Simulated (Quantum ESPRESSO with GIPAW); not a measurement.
# Polymorphs of CaF2 and their 19F parameters

All values are calculated: GIPAW with PBEsol, plane-wave PAW files from pslibrary 1.0.0 recipes, without spin-orbit coupling and without the macroscopic shape term, which differs by a few ppm between crystals (Quantum ESPRESSO with GIPAW, a patched development version). 

Some cells are computed entries of the Materials Project and may be hypothetical forms.

3 structures of CaF2 from crystal databases, some of which may be hypothetical or stable only far from ambient conditions:

| form | space group | atoms in the primitive cell | its edges (Å) | geometry | F sites |
| --- | --- | --- | --- | --- | --- |
| A | Pnma | 12 | 5.93, 3.56, 6.99 | atoms relaxed | bound to Ca5 (4 atoms); bound to Ca4 (4 atoms) |
| B | Fm-3m (Fluorite) | 3 | 3.86, 3.86, 3.86 | as given | bound to Ca4 (2 atoms) |
| C | Pmc2_1 | 6 | 3.53, 4.17, 5.98 | atoms relaxed | bound to Ca4 (2 atoms); bound to Ca3 (2 atoms) |

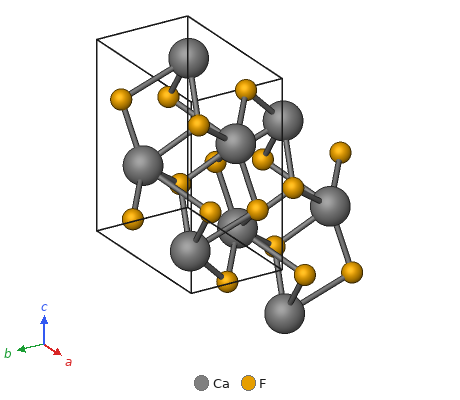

Form A (calcium grey, fluorine orange). 2×1×1 cells are drawn.

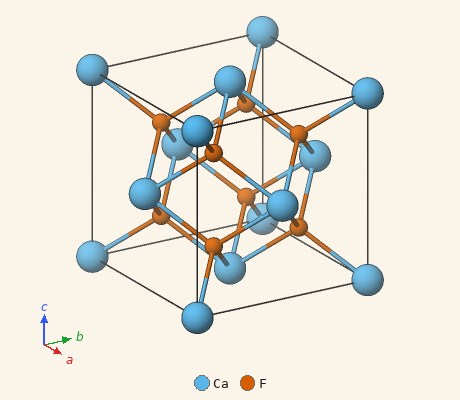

Form B (calcium blue, fluorine orange). Some periodic images of atoms are drawn too.

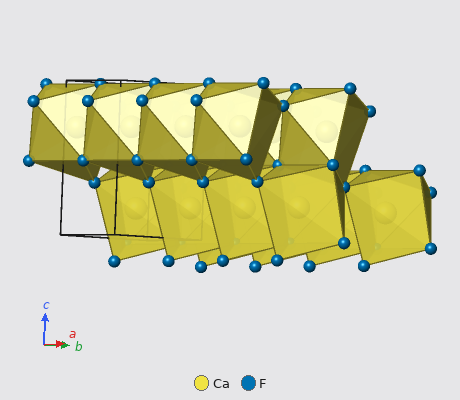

Form C (calcium yellow, fluorine blue). 3×2×1 cells are drawn. Some periodic images of atoms are drawn too.

One of them gives these 19F lines:

| σ_iso (ppm) | relative area | span (ppm) |
| --- | --- | --- |
| 205.4 | 1 | 171.6 |
| 165.9 | 1 | 216.9 |

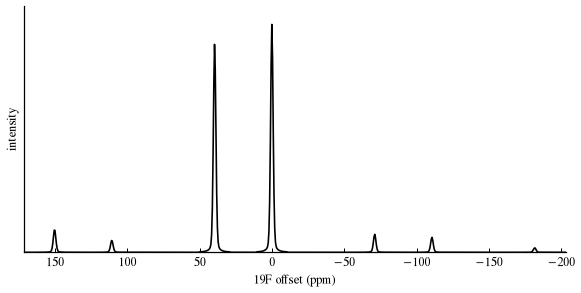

Simulated spectrum: 19F MAS at 62.5 kHz, 14.1 T (565.1 MHz), lines broadened by 2 ppm; the axis counts ppm from the isotropic position of the most shielded site, as −Δσ; rigid lattice, with dipolar and J couplings left out. Lines over 1.5 % of the strongest (ppm: area): 150.2: 0.10, 110.6: 0.05, 39.6: 0.92, 0.0: 1.00, -71.1: 0.08, -110.6: 0.07, -181.7: 0.02.

Q: Which of the structures gives this set of lines?

Form C (Pmc2_1). The calculated lines of all forms:

| form | σ_iso (ppm) | relative area | span (ppm) |
| --- | --- | --- | --- |
| A | 227.3 | 1 | 59.0 |
| A | 176.1 | 1 | 64.1 |
| B | 203.5 | 1 | 0.0 |
| C | 205.4 | 1 | 171.6 |
| C | 165.9 | 1 | 216.9 |

What tells it apart: from A, the span (194 against 62 ppm); from B, the number of sites (2 against 1).

Measured cost of this study's runs, whether or not they are used above (PBEsol, CaF2, cutoff 55 Ry), on shared hosts:

| program | run | atoms | k-mesh | hardware | wall time |
| --- | --- | --- | --- | --- | --- |
| Quantum ESPRESSO's pw.x | SCF | 6 | 5×5×3 | 4 MPI ranks of Arm Neoverse V2 | 27 s |
| Quantum ESPRESSO's gipaw.x | NMR shieldings | 6 | 5×5×3 | 4 MPI ranks of Arm Neoverse V2 | 2.9 min |
| Quantum ESPRESSO's pw.x | SCF | 3 | 6×6×6 | 4 MPI ranks of Arm Neoverse V1 | 7.9 s |
| Quantum ESPRESSO's gipaw.x | NMR shieldings | 3 | 6×6×6 | 4 MPI ranks of Arm Neoverse V1 | 55 s |
| Quantum ESPRESSO | SCF | 12 | 3×4×2 | 4 MPI ranks of Arm Neoverse V1 | 36 s |
| Quantum ESPRESSO's gipaw.x | NMR shieldings | 12 | 3×4×2 | 4 MPI ranks of Arm Neoverse V1 | 3.7 min |

Each time is that of one step. Some steps read the files of earlier runs, which need not all be listed here.

[Hosts, paths, dates, database ids (printed as entryN), source tags and the programs' standing remarks are cut or masked in the printed files.]

[This study's Quantum ESPRESSO runs used a patched development version (8.0dev).]
